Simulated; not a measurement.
# The (100) face of fcc Cu (8-atom slab): surface electronic structure, part 3 of 3

Aim: the bands that angle-resolved photoemission would see on the (100) face of fcc Cu (8-atom slab), and the vacuum level.

What experiments report for this system:
- Work function, clean Cu(100) surface: 4.65 eV (UPS (He I) secondary electron cut-off, normal emission; single crystal cleaned by Ar+ bombardment and annealing in UHV). “Self-assembly of the chiral donor-acceptor molecule DCzDCN on Cu(100)”, 2023, arxiv:2310.19534.
- Work function, bare Cu(100) surface: 4.73 eV (clean single crystal surface, literature value; cited literature value, quoted in passing; measurement method and temperature not given). Quoted in “Contrasting Mechanisms for Photodissociation of Methyl Halides Adsorbed on Thin Films of C6H6 and C6F6”, 2021, arxiv:2101.10381.

DFT, PBEsol, plane-wave PAW, scalar-relativistic; PAW set soft_1.

So far, work function, upper face (eV): step 2 (relaxation) 4.66.

### Step 3. Layer-resolved bands, DOS and potential (continued)

Shapes are the site's partial DOS without matrix elements, which overweights lines from ligand s bands. Table of intensity, Cu L-alpha by emission energy less the core level's binding energy, zero at the Fermi level; read off at these points:

```
emission energy less the core level's binding energy (eV)  intensity, Cu L-alpha (% of the unpolarised maximum)
                                                    -11.0                                                 0.625
                                                    -10.5                                                 0.716
                                                    -10.0                                                 0.831
                                                     -9.5                                                 0.979
                                                     -9.0                                                  1.18
                                                     -8.5                                                  1.45
                                                     -8.0                                                  1.84
                                                     -7.5                                                  2.42
                                                     -7.0                                                  3.33
                                                     -6.5                                                  4.87
                                                     -6.0                                                  7.69
                                                     -5.5                                                  13.6
                                                     -5.0                                                  25.3
                                                     -4.5                                                  42.8
                                                     -4.0                                                  58.2
                                                     -3.5                                                  72.5
                                                     -3.0                                                  87.6
                                                     -2.5                                                  94.4
                                                     -2.0                                                  99.9
                                                     -1.5                                                  78.8
                                                     -1.0                                                  32.4
                                                     -0.5                                                  15.4
                                                      0.0                                                  8.61
                                                      0.5                                                  4.84
                                                      1.0                                                  3.28
```

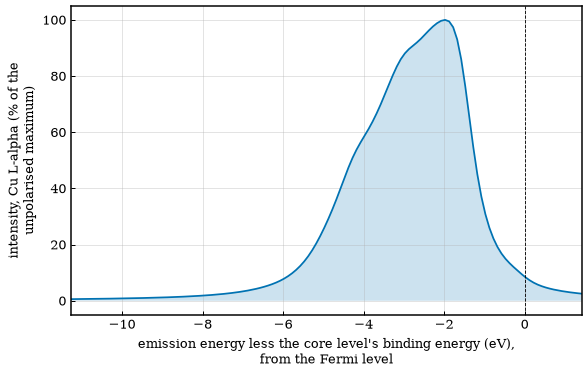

Intensity, Cu L-alpha, plotted against emission energy less the core level's binding energy.

Shapes are the site's partial DOS without matrix elements, which overweights lines from ligand s bands. Emission peaks, by row:

| line | energy (eV) | height (%) |
| --- | --- | --- |
| Cu L-alpha | -2 | 100 |

The spectra weight each projected shell by its atomic cross section (Dirac–Hartree–Slater) and angular factor, for linear light with the analyser at 54.7° from the polarisation. Broadening, on top of any smearing of the DOS itself: a Gaussian of 0.1 eV and a Lorentzian of 0.05 eV plus 0.05 times the binding energy (full widths), Fermi edge at 20 K. Each atom is damped by exp[−depth/(λ cos θ)], θ = 45° from the normal, λ from the universal curve. Curves are cut 10 eV under the photon energy, above any shell that the free atom's threshold puts out of reach, or at the lower edge of the window: 11.2 eV at 21.2 eV, 11.3 eV at 60 eV, 11.3 eV at 1486.7 eV, 11.3 eV at 2150 eV and 11.3 eV at 5414.7 eV. A star in tables and legends marks shells that hold the states left over by the projection (1.5 % of the filled ones), a stand-in for orbitals that the files don't project on. Dipole terms alone, which is rough above 3 keV; no background, satellites or final-state effects.

Share of each shell in the spectrum's area (%), by photon energy:

```csv
shell,21.2 eV,60 eV,1486.7 eV,2150 eV,5414.7 eV
Cu 4s,0.4,0.3,3.6,6.5,26.5
Cu 3d,99.5,99.7,96.3,93.3,73.1
```

Cross sections used, in Mb an electron:

```csv
shell,21.2 eV,60 eV,1486.7 eV,2150 eV,5414.7 eV
Cu 4s,0.027,0.028,2.8e-4,1.4e-4,1.9e-5
Cu 3d,0.80,1.0,8.0e-4,2.1e-4,5.5e-6
```

Regions along c: top from 16.8 to 23.4 Å, middle from 10.8 to 15.9 Å.

States with weight above 0.08 nearest the zero at M of the zone, within the window kept, -8.0 to 2.7 eV (levels that the program groups as degenerate share a row):

```
E (eV)  weight, total  weight, top  weight, middle
 -1.94           2.00         0.73            0.35
 -1.89           2.00         0.54            0.57
 -1.69           2.00         0.53            0.76
 -1.57           2.00         0.73            0.31
 -1.55           2.00         1.00            0.00
 -1.53           2.00         0.44            0.84
 -1.50           2.00         0.00            0.61
 -1.47           2.00         0.00            2.00
 -1.10           2.00         1.00            0.00
  1.60           2.00         0.33            1.02
```

States with weight above 0.08 nearest the zero at Γ of the zone, within the window kept, -8.0 to 2.7 eV (levels that the program groups as degenerate share a row):

```
E (eV)  weight, total  weight, top  weight, middle
 -1.78           1.00         0.09            0.41
 -1.74           2.00         0.46            0.97
 -1.66           1.00         0.04            0.72
 -1.50           2.00         0.84            0.17
 -1.45           1.00         0.49            0.01
 -1.45           1.00         0.48            0.01
 -1.43           2.00         0.55            0.66
 -0.61           1.00         0.29            0.36
  0.81           1.00         0.39            0.10
  1.62           1.00         0.29            0.32
```

States with weight above 0.08 nearest the zero at X of the zone, within the window kept, -8.0 to 2.7 eV (levels that the program groups as degenerate share a row):

```
E (eV)  weight, total  weight, top  weight, middle
 -2.34           2.00         0.64            0.55
 -2.03           2.00         0.24            0.97
 -1.78           2.00         0.39            1.03
 -1.74           2.00         0.45            0.72
 -1.59           2.00         0.68            0.41
 -1.50           2.00         0.79            0.27
 -0.79           2.00         0.35            0.87
 -0.44           2.00         0.27            1.31
 -0.32           2.00         0.48            0.47
 -0.11           2.00         1.00            0.00
```

The largest force component on a free atom is 0.005 eV/Å, so the atoms are at rest for these settings too. At the Fermi level the DOS is 2.25 states/eV a cell.

### Step 4. Summary of results

```json
{
  "work function": "4.65 eV",
  "Cu 3d centre of the filled part above −10 eV, from the plotted curve, middle": "-2.89 eV",
  "Cu 3d centre of the filled part above −10 eV, from the plotted curve, layer 1": "-2.44 eV",
  "Cu 3d centre of the filled part above −10 eV, from the plotted curve, layer 3": "-2.93 eV"
}
```

What this shows: The Fermi level of the (100) face of fcc Cu (8-atom slab) lies 4.65 eV below the vacuum. Only the strongest levels a point were stored, too few to count surface states. At 21.2 eV the valence spectrum has its highest listed peaks within 10.8 eV at 1.7 eV (Cu 3d) and 3.0 eV (Cu 3d). At 1486.7 eV the valence spectrum has its highest listed peaks within 10.9 eV at 1.7 eV (Cu 3d) and 3.0 eV (Cu 3d). The shell named is the one with most of the intensity, cross sections included, not always the one with most states there. In the main run, from 1486.7 eV towards hard X-rays the Cu 4s share grows by 23 points, as its cross section falls more slowly with photon energy than those of the shells it gains on. Against experiment, the work function is 4.65 eV here and 4.65 eV measured (“Self-assembly of the chiral donor-acceptor molecule DCzDCN on Cu(100)”, 2023, arxiv:2310.19534), alike to 0.05 eV. Papers on this face give 4.65 to 4.73 eV, so a single measurement carries that much doubt. Small or evenly spaced maxima in the DOS and spectra can be ripples of the k-mesh or the slab's few quantum-well levels. The slab's own atoms span 12.2 Å, so bulk bands appear as a few quantum-well levels, and states of the two faces can mix.

Measured cost of the runs behind these results (PBEsol, Cu, 8 atoms, cutoff 420 eV), all on 4 threads of AMD EPYC 7B13 (Zen 3), shared host:

| run | k-mesh | wall time |
| --- | --- | --- |
| relaxation of atoms | 12×12×1 | 27 s |
| SCF, states at listed k-points and DOS | 14×14×1 | 18 s |

[Logs are printed without paths, hosts, clocks, repeated set-up lines and the standing remarks that a program may print on its own settings, such as how far it seeks lower states.]

[Hosts, paths, dates, database ids (printed as entryN), source tags and the programs' standing remarks are cut or masked in the printed files.]

[Maps of the electrostatic potential energy from the program leave out the sawtooth potential of an applied field or a dipole correction, so their vacuum need not be flat; work functions include it.]
